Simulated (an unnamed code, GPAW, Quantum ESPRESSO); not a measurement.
**Monolayer H-WS2: surface electronic structure**

How far below the vacuum do the levels of monolayer H-WS2 lie, and where along the normal do they sit?

What experiments report for this system:
- Spin–orbit splitting, valence band splitting at K: 0.42 eV (k-resolved PEEM (microARPES), EDC fits; transferred single layer on hBN flake, annealed in UHV). “Imaging microscopic electronic contrasts at the interface of single-layer WS2 with oxide and boron nitride substrates”, 2019, arxiv:1903.10400.
- Band energy, valence band maximum at K above the local valence band maximum at Gamma: 0.2 eV (k-resolved PEEM (microARPES), EDC fits; transferred single layer; same offset found on SiO2, TiO2 and hBN; one value quoted for all three substrates (hBN, SiO2, TiO2); bands strongly broadened on the oxides). “Imaging microscopic electronic contrasts at the interface of single-layer WS2 with oxide and boron nitride substrates”, 2019, arxiv:1903.10400.
- Work function, from secondary electron onset: 4.31 eV (UPS, 21.2 eV; CVD monolayer film transferred onto Au-coated Si; supported, unintentionally doped monolayer with traces of WO3; depends on Fermi level and surface condition). “Controllable Doping Characteristics for WSxSey Monolayers Based on the Tunable S/Se Ratio”, 2023, pmc:10385163.

Program: unnamed code, Quantum ESPRESSO 7.5 and GPAW 26.7.0. Level of theory: DFT, PBEsol, plane-wave PAW, default files, scalar-relativistic, in the first sound run; inputs show where later runs differ. Results are calculated unless marked as measured.

## 1. Starting point

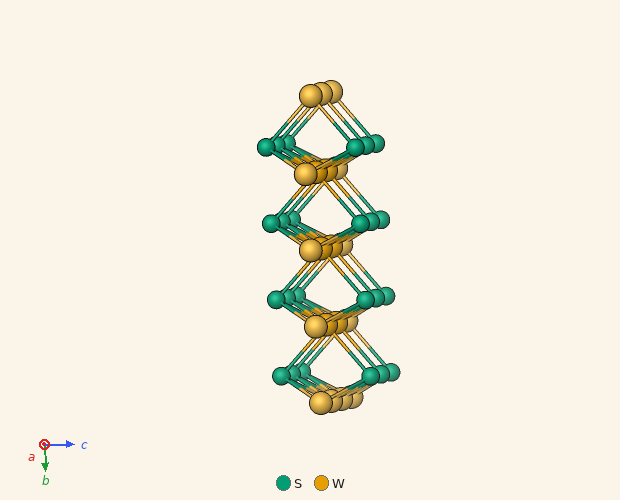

The cell as given, from the side, with the c axis across the page (sulfur teal, tungsten orange). 2×3×1 cells are drawn. Some periodic images of atoms are drawn too.

The cell holds 3 atoms: 2 S and 1 W. Its edges and angles: a = 3.124 Å, b = 3.124 Å, c = 18.130 Å, α = 90.0°, β = 90.0°, γ = 120.0°. It derives from WS2. How the cell was made: sheets cut from a layered crystal; 1 sheet. Regions: L1, 1 atom (1 S); L2, 1 atom (1 W); L3, 1 atom (1 S). Vacuum lies along c.

## 2. Bands by layer

The main run: bands along the zone's path, the projected DOS and the planar potential.

input.yaml reads:

```yaml
crystal:
  lattice:
    - [3.1241534127, 0.0, 0.0]
    - [-1.5620767064, 2.7055962208, 0.0]
    - [0.0, 0.0, 18.130357]
  atoms:
    - { symbol: S, position: [0.0, 0.0, 0.5863991972] }
    - { symbol: W, position: [0.6666666667, 0.3333333333, 0.4996328051] }
    - { symbol: S, position: [0.0, 0.0, 0.4129311637] }
kpoints:
  mp_grid: { grid: [12, 12, 1] }
scf:
  occupations: { method: fermi_dirac, width: 0.02 }
  n_extra_bands: 8
hamiltonian:
  xc: pbesol
  pseudopotentials: { kind: paw }
output:
  forces: true
  write_potential: true
  volumetric_format: []
  efg: { contact_densities: true }
  dos:
    projected: true
    de: 0.05
    e_range: [-30, 12]
    method: { smearing: { sigma: 0.12, scheme: gaussian } }
  eigenstates:
    kpoints:
      - [0.33333333, 0.33333333, 0.0]
      - [0.31666667, 0.31666667, 0.0]
      - [0.3, 0.3, 0.0]
      - [0.28333333, 0.28333333, 0.0]
      - [0.26666667, 0.26666667, 0.0]
      - [0.25, 0.25, 0.0]
      # [... 40 more points ...]
      - [0.36666667, 0.26666667, 0.0]
      - [0.35, 0.3, 0.0]
    e_range: [-8.0, 6.0]
    unfold:
      supercell_matrix: [[1, 0, 0], [0, 1, 0], [0, 0, 1]]
      layers:
        axis: 3
        edges: [0.192306, 0.434607, 0.466572, 0.532759, 0.565222, 0.807024]
```

Launch:

```sh
> dft run input.yaml --threads 8 --pin off --max-ram 14336MiB --backend cpu --events-out ev --progress --plain --runs-dir out
```

Numbers of over 12 decimals in the logs are rounded to 6 here.

What it wrote:

```text
scf.n_extra_bands = 8 over 13 filled bands (N_el = 26.0): the run solves 21 bands
W: output.efg is read without spin–orbit coupling, which moves field gradients at and beside such atoms by some per cent and up to a factor of two; PAW files take it under magnetization.noncollinear and magnetization.spin_orbit
Engine: dft, x86_64-unknown-linux-gnu
Pseudopotentials: kind: paw
Pseudopotential: S, paw, valence charge 6, recommended cutoff 420 eV (normal), S.paw
Pseudopotential: W, paw, valence charge 14, recommended cutoff 420 eV (normal), W.paw
Functional definition: PBEsol
  exchange = pbesol_x
  correlation = pbesol_c
Crystal: 3 atoms, lattice volume = 153.250 Å³
Basis set: ecut = 420 eV, 2989 PW (Γ), exchange–correlation on 48×48×250 points (8 copies of the dense FFT grid, shifted against one another)
Bands: 21, of which v1, the nominal top of the filled ones, is band 13 counted from 1 (12 counted from 0)
Symmetry: 6 space group operations
Space group: P3m1 (ITA 156), of the structure as read, at distance tolerance 5.4e-5 Å
k-points: 19 of 144 (time reversal used)
Non-local potential: S, projectors of the file, l = 0: 2, l = 1: 2, l = 2: 2
Non-local potential: W, projectors of the file, l = 0: 3, l = 1: 2, l = 2: 2, l = 3: 1
PAW form: soft (Blöchl's): semilocal exchange-correlation on the pseudo side does not see the compensation charge
PAW frozen core: S, regenerated for the run's functional, and the local potential with it (the file was generated under x = pbe(κ = 0.804, μ = 0.219515), c = pbe(β = 0.066725))
PAW frozen core: W, regenerated for the run's functional, and the local potential with it (the file was generated under x = pbe(κ = 0.804, μ = 0.219515), c = pbe(β = 0.066725))
PAW one-centre angular grid: S, 110 points (default); XC on 64 Gauss nodes
PAW one-centre angular grid: W, 590 points (default); XC on 64 Gauss nodes
Initial density: superposition of atomic densities (neutral atoms: chi_scale 0, normalization atom), corrected by the library's trained network
Initial wavefunctions: pseudopotential atomic-orbital guess
Functional: x = pbesol(κ = 0.804, μ = 0.123457), c = pbesol(β = 0.046)
SCF iter   1: F=—  HF=-12029.061041 eV  |F-HF|=—  |Δ(HF+E_count)|=         —  Δρ=5.70e-3  dr2=1.17e-1  ethr=1.77e-3  ⟨swp⟩=9.4  Hψ=2840  notcnv=0
preconditioner: auto → none  [insulator: Δε(μ)=2.014 eV  Ē_g=10.919 eV  σ=0.020 eV  W_gap=1.00  n_scr=10 (ndim 8)  ℏωp=12.7 eV  f_vac=0.631  D(μ)=0.00/eV (n_scr^D=0)  ε∞_Penn≈2.4]
SCF iter   2: F=—  HF=-12029.110728 eV  |F-HF|=—  |Δ(HF+E_count)|=   4.97e-2  Δρ=8.27e-3  dr2=4.01e-1  ethr=4.51e-4  ⟨swp⟩=3.7  Hψ=898  notcnv=0  defer=68  recentre
SCF iter   3: F=—  HF=-12029.046409 eV  |F-HF|=—  |Δ(HF+E_count)|=   6.43e-2  Δρ=2.02e-3  dr2=4.73e-3  ethr=4.51e-4  ⟨swp⟩=3.0  Hψ=609  notcnv=0  defer=68
SCF iter   4: F=—  HF=-12029.049705 eV  |F-HF|=—  |Δ(HF+E_count)|=   3.30e-3  Δρ=4.81e-4  dr2=2.54e-4  ethr=1.82e-5  ⟨swp⟩=2.1  Hψ=745  notcnv=0  defer=68
SCF iter   5: F=—  HF=-12029.049949 eV  |F-HF|=—  |Δ(HF+E_count)|=   2.45e-4  Δρ=2.38e-4  dr2=4.79e-4  ethr=9.78e-7  ⟨swp⟩=2.6  Hψ=602  notcnv=0  defer=68
SCF iter   6: F=—  HF=-12029.049918 eV  |F-HF|=—  |Δ(HF+E_count)|=   3.10e-5  Δρ=1.43e-4  dr2=1.02e-4  ethr=9.78e-7  ⟨swp⟩=2.3  Hψ=425  notcnv=0  defer=68
SCF iter   7: F=—  HF=-12029.049916 eV  |F-HF|=—  |Δ(HF+E_count)|=   2.65e-6  Δρ=4.02e-5  dr2=9.04e-6  ethr=3.93e-7  ⟨swp⟩=1.6  Hψ=367  notcnv=0  defer=68
SCF iter   8: F=—  HF=-12029.049797 eV  |F-HF|=—  |Δ(HF+E_count)|=   1.18e-4  Δρ=9.77e-6  dr2=1.25e-7  ethr=3.48e-8  ⟨swp⟩=2.4  Hψ=470  notcnv=0  defer=68
SCF iter   9: F=-12029.049797 eV  HF=-12029.049797 eV  |F-HF|=1.09e-8  |Δ(HF+E_count)|=   6.19e-8  Δρ=2.17e-6  dr2=1.83e-8  ethr=3.85e-10  ⟨swp⟩=20.1  Hψ=3730  notcnv=0
SCF 1 converged in 9 iterations: F = -12029.049797 eV  dr2 = 1.83e-8
  greatest PAW one-centre occupation: 1.000 electrons in one spin orbital (limit 2), on the W atom at site 1 (counted from 0), in its partial waves of l = 0
NSCF: frozen V_eff on 48 k-points
SCF converged after 9 iterations
Free energy (F): -12029.049797 eV
Harris-Foulkes:  -12029.049797 eV  (|F-HF|=1.09e-8)
Internal energy: -12029.049797 eV  (E = F + TS)
E sigma→0 (E₀):  -12029.049797 eV
Fermi energy:    1.067408 eV
--- Per-component energies (eV) ---
  E_band       = -472.205667
  E_kinetic    = 667.915845
  E_local      = -14120.642074  (includes V_loc(G=0)·N_el)
  E_nonlocal   = 60.341261
  E_hartree    = 6736.506840
  E_xc         = -459.016527
  E_vxc        = -415.354951  (∫ρ·V_xc dr)
  E_paw        = -9604.588451  (= ΣΔE_a)
  E_vpaw       = -137.477574  (= ΣTr[D̂ρ^β])
  E_aug_tail   = -0.000065  (compensation charges beyond the density's cutoff)
  E_ewald      = 4690.087683
  E_core_change = 0.345691  (= ΣΔE_core)
  E_smearing   = -0.000000  (= −TS)
  E_closure    = -0.000000  (closes the sum)
  Σ components = -12029.049797   (vs F -12029.049797, Δ=0.00e0)
--- Forces (eV/Å), atoms counted from 1 ---
  atom   1  S      0.00000000     0.00000000     0.03657958
  atom   2  W     -0.00000000    -0.00000000     0.02010027
  atom   3  S      0.00000000     0.00000000    -0.05665019
  max |Σ_I F_I| component: 2.97e-5 eV/Å
--- PAW observables at the nuclei: V_zz in 10²¹ V/m², potentials from the cell's mean, atoms counted from 1 ---
  atom   1  S  V_zz =    -4.753136   η = 0.0000   by run symmetry: allowed
            electrostatic potential = -1625.923933 V   contact ρ = 19703.237150 e/Å³
  atom   2  W  V_zz =   -16.791833   η = 0.0000   by run symmetry: allowed
            electrostatic potential = -14793.629786 V   contact ρ = 8810863.933157 e/Å³
  atom   3  S  V_zz =    -4.773466   η = 0.0000   by run symmetry: allowed
            electrostatic potential = -1625.923777 V   contact ρ = 19703.222866 e/Å³
--- Band table (eV; the first three rows and the last of 19) ---
  k-point 0: bands = [... 9 lower, -2.1795, -1.4359, -1.4359, -0.1288, 3.1279, 3.1279, 3.2870, 3.2870, ... 4 higher]
  k-point 1: bands = [... 9 lower, -2.5453, -1.6308, -1.2880, -0.1693, 2.9557, 3.0137, 3.1736, 3.3551, ... 4 higher]
  k-point 2: bands = [... 9 lower, -2.2774, -2.0819, -1.3210, -0.3951, 2.4606, 2.9320, 3.0142, 3.8686, ... 4 higher]
  k-point 18: bands = [... 9 lower, -3.8262, -3.2750, -2.3719, 0.0838, 2.1178, 3.3375, 4.2837, 5.9626, ... 4 higher]
```

It took 3.2 s on 8 threads of AMD EPYC 7B13 (Zen 3), shared host; peak memory 0.64 GiB.

The column dr2 measures how far the density is from self-consistency, as an energy; F and HF (Harris–Foulkes) agree once it is small.

This step gave:

- free energy: -12029.0498 eV
- Fermi energy: 1.067 eV
- symmetry operations: 6
- gap on the k-mesh: 1.990 eV
- zero of energy: valence-band maximum
- share of occupied states in no projected shell: 0.0132 of the occupied states in the window
- ionisation potential, upper face: 5.713 eV
- upper vacuum level less the lowest empty level (Kohn–Sham affinity): 3.723 eV
- ionisation potential, lower face: 5.713 eV

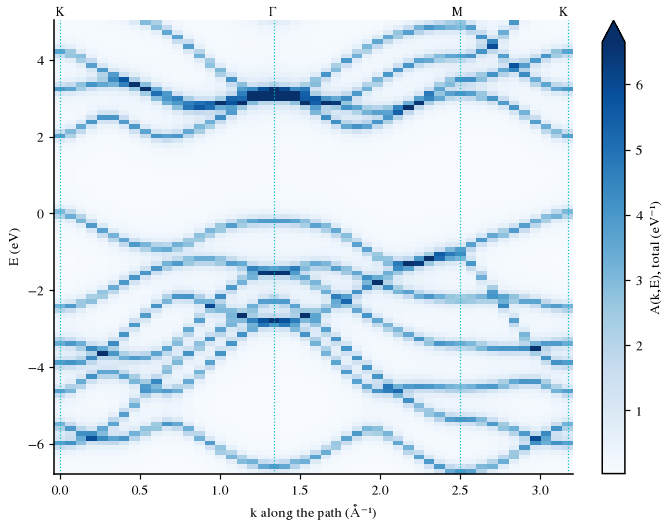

A(k,E), total over k along the path and E. Zero: valence-band maximum.

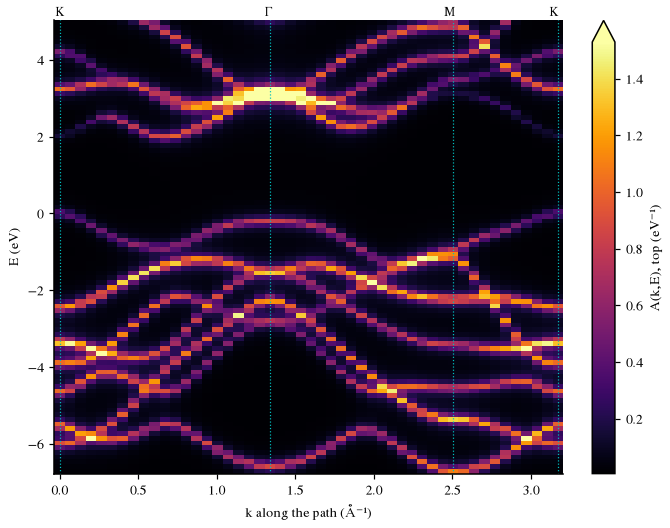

A(k,E), top over k along the path and E. Zero: valence-band maximum.

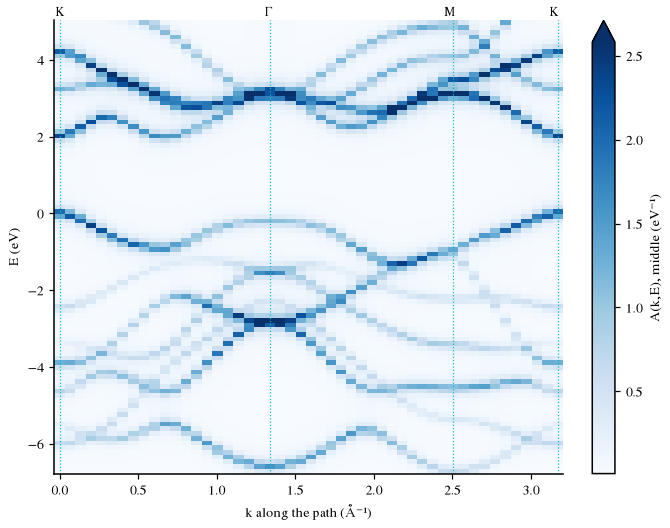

A(k,E), middle over k along the path and E. Zero: valence-band maximum.

Peaks of A(k,E) at the labelled points: for each region the eleven nearest the zero at most, each over 6 % of that point's highest, and the highest may be left out; weight and spread sum the levels within three half widths or 0.3 eV, so near peaks share levels. Peaks of the spectral function, the first 40 of 79 rows:

```
point  weight on  E (eV)  A (1/eV)  weight near the peak  rms spread of levels (eV)
    K      total      -6     4.087                     1                          0
    K      total   -5.54     4.127                     1                          0
    K      total   -4.66     4.087                     1                          0
    K      total   -3.92     4.112                     1                          0
    K      total   -3.36     4.116                     1                          0
    K      total   -2.46     4.039                     1                          0
    K      total       0     3.993                     1                          0
    K      total    2.04     3.958                     1                          0
    K      total    3.26     3.975                     1                          0
    K      total     4.2     4.021                     1                          0
    K        top      -6     0.984                 0.238                          0
    K        top   -5.54     1.266                 0.309                          0
    K        top   -4.66     1.121                 0.274                          0
    K        top   -3.92     1.087                 0.262                          0
    K        top   -3.36     1.594                 0.391                          0
    K        top   -2.46     1.206                 0.298                          0
    K        top       0      0.45                 0.112                          0
    K        top    2.04      0.16                 0.039                          0
    K        top    3.26     1.047                 0.265                          0
    K        top     4.2     0.562                 0.139                          0
    K     middle      -6      0.71                 0.176                          0
    K     middle   -5.54     0.311                 0.071                          0
    K     middle   -4.66     0.821                 0.201                          0
    K     middle   -3.92     1.358                 0.339                          0
    K     middle   -3.36     0.194                 0.039                          0
    K     middle   -2.46     0.707                 0.175                          0
    K     middle       0     2.614                 0.656                          0
    K     middle    2.04     2.491                 0.631                          0
    K     middle    3.26     1.252                 0.311                          0
    K     middle     4.2     2.323                 0.581                          0
    Γ      total   -6.58     3.975                     1                          0
    Γ      total   -2.82     8.023                     2                          0
    Γ      total   -2.26      4.21                     1                          0
    Γ      total   -1.52     8.042                     2                          0
    Γ      total   -0.22     4.026                     1                          0
    Γ      total    3.04     9.578                     4                       0.08
    Γ      total     3.2     9.582                     4                       0.08
    Γ        top   -6.58     0.897                 0.226                          0
    Γ        top   -2.82     0.935                 0.228                          0
    Γ        top   -2.26     1.281                 0.314                          0
```

The DOS has structure finer than the step of the table below, so its rows give means over 1 eV, whole bins alone (the curve runs from -16.7 to 6.16 eV). Peaks (eV: height): total -12.4: 4.30, -4.4: 4.85, -3.6: 4.28, 2.9: 4.76; S 3p -4.4: 2.74, -3.6: 2.85, -2.0: 3.04, -1.3: 2.02; W 5d -4.4: 1.37, -0.9: 1.56, 3.0: 2.91, 3.5: 2.27; S 3s -12.4: 3.37, -4.4: 0.431; W 6s -14.5: 0.218, -14.1: 0.230, -13.6: 0.215, 5.6: 0.366.

* holds the states left over by the projection beside any projected weight of its own. The DOS by E, zero at the valence-band maximum; means over each step; values in states/eV/cell:

```
E (eV)  total     S 3p     W 5d     S 3s     W 6s    W 6p*
   -16      0        0        0        0        0        0
   -15  0.206  0.00723  0.00105    0.118   0.0798   6.3e-4
   -14  0.529   0.0305   0.0138    0.338    0.141  0.00479
   -13   2.26   0.0815    0.253     1.81   0.0933   0.0239
   -12   1.00   0.0170    0.188    0.785  0.00539  0.00551
   -11      0        0        0        0        0        0
   -10      0        0        0        0        0        0
    -9      0        0        0        0        0        0
    -8      0        0        0        0        0        0
    -7  0.222    0.137   0.0457   0.0128   0.0224  0.00411
    -6   2.07     1.20    0.639   0.0744    0.118   0.0375
    -5   1.62     1.01    0.421    0.101   0.0458   0.0330
    -4   2.61     1.60    0.747    0.148   0.0588   0.0538
    -3   2.03     1.22    0.728   0.0243  0.00859   0.0437
    -2   2.78     2.00    0.634   0.0826  0.00902   0.0597
    -1   2.16     1.07    0.978   0.0292   0.0224   0.0613
     0  0.516    0.149    0.342  0.00626  0.00460   0.0137
     1      0        0        0        0        0        0
     2   1.09    0.399    0.598   0.0120   0.0205   0.0600
     3   3.58     1.11     2.16   0.0756   0.0442    0.190
     4   1.90    0.629     1.01   0.0688   0.0201    0.169
     5   1.46    0.546    0.596   0.0693   0.0543    0.197
```

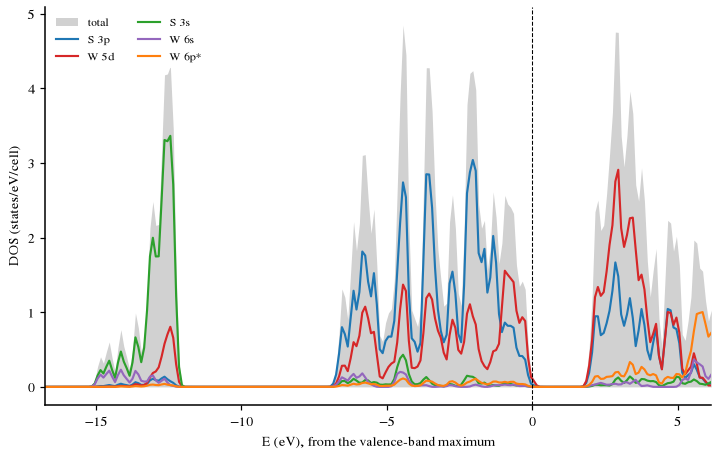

DOS, plotted against E.

Sums over each group's atoms; a table of it gives point samples, which can step over narrow peaks. Table of DOS of the group by E, zero at the valence-band maximum; values in states/eV:

```
E (eV)  layer 2: W 5d  layer 1: S 3p  layer 3: S 3p  layer 1: S 3s  layer 3: S 3s  layer 2: W 6s
   -16              0              0              0              0              0              0
   -14         0.0106         0.0141         0.0142          0.156          0.156          0.143
   -12         0.0199         6.0e-4         5.6e-4         0.0401         0.0380         1.0e-4
   -10              0              0              0              0              0              0
    -8              0              0              0              0              0              0
    -6          0.695          0.666          0.670         0.0393         0.0393          0.154
    -4          0.281          0.292          0.291         0.0247         0.0246         0.0187
    -2          0.865           1.34           1.34         0.0555         0.0556         0.0189
     0          0.164         0.0306         0.0307         7.7e-4         7.7e-4        0.00162
     2          0.517          0.195          0.194        0.00583        0.00569         0.0172
     4          0.902          0.289          0.290         0.0430         0.0430         0.0124
     6         0.0628         0.0339         0.0339         0.0221         0.0222          0.176
```

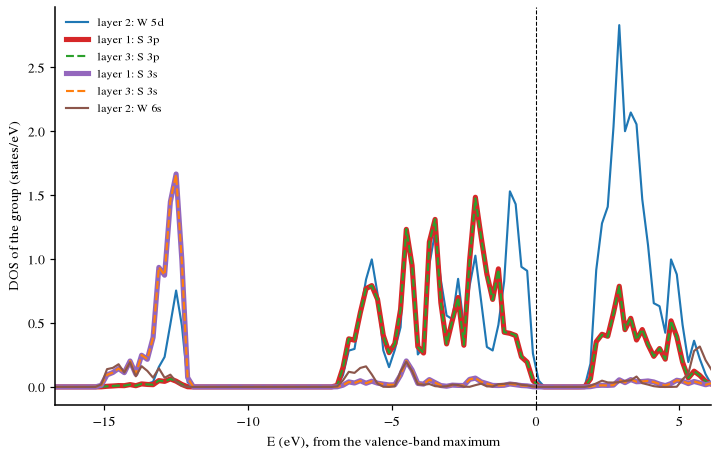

DOS of the group, plotted against E.

This run's widths, added to any smearing of the DOS itself: Gaussian 0.3 eV, Lorentzian 0.2 eV plus 0.05 an eV of depth. Intensity against binding energy, zero at the valence-band maximum; values in % of the maximum within 13 eV:

```
binding energy (eV)  21.2 eV  60 eV  1486.7 eV  8047.8 eV
                 -1     2.67   2.72       2.85       2.65
                  0     25.8   22.7       25.8       25.3
                  1     89.3   84.4       89.8       84.5
                  2     82.0   97.4       86.7       69.9
                  3     64.9   68.2       66.5       58.2
                  4     59.3   66.5       64.7       57.1
                  5     43.4   49.7       47.9       42.2
                  6     54.2   59.3       58.6       54.0
                  7     9.51   11.3       11.2       10.5
                  8     2.50   3.38       3.76       3.67
                  9     1.29   2.38       3.06       3.19
                 10    0.814   2.69       4.00       4.38
                 11    0.569   5.19       8.55       9.62
                 12        -   25.4       43.3       48.9
                 13        -   41.0       72.1       83.1
                 14        -   13.4       24.5       30.6
                 15        -   5.28       9.87       13.0
                 16        -   1.89       3.31       4.10
```

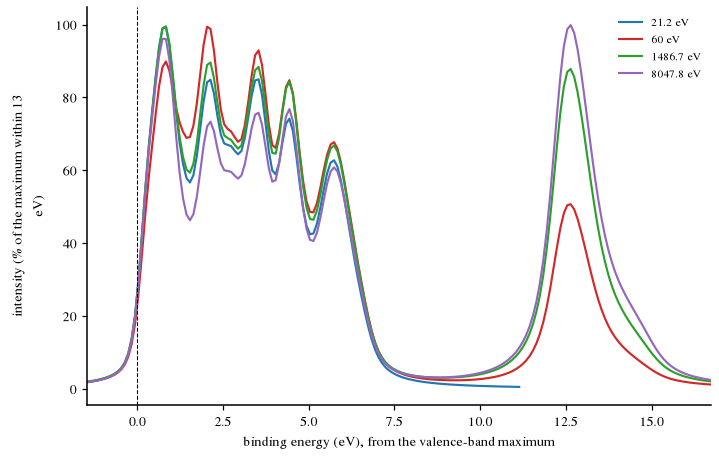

Intensity against binding energy.

[end of part 1 of 8]

[Logs are printed without paths, hosts, clocks, repeated set-up lines and the standing remarks that a program may print on its own settings, such as how far it seeks lower states.]

[Hosts, paths, dates, database ids (printed as entryN), source tags and the programs' standing remarks are cut or masked in the printed files.]

[Maps of the electrostatic potential energy from the unnamed code leave out the sawtooth potential of an applied field or a dipole correction, so their vacuum need not be flat; work functions include it.]
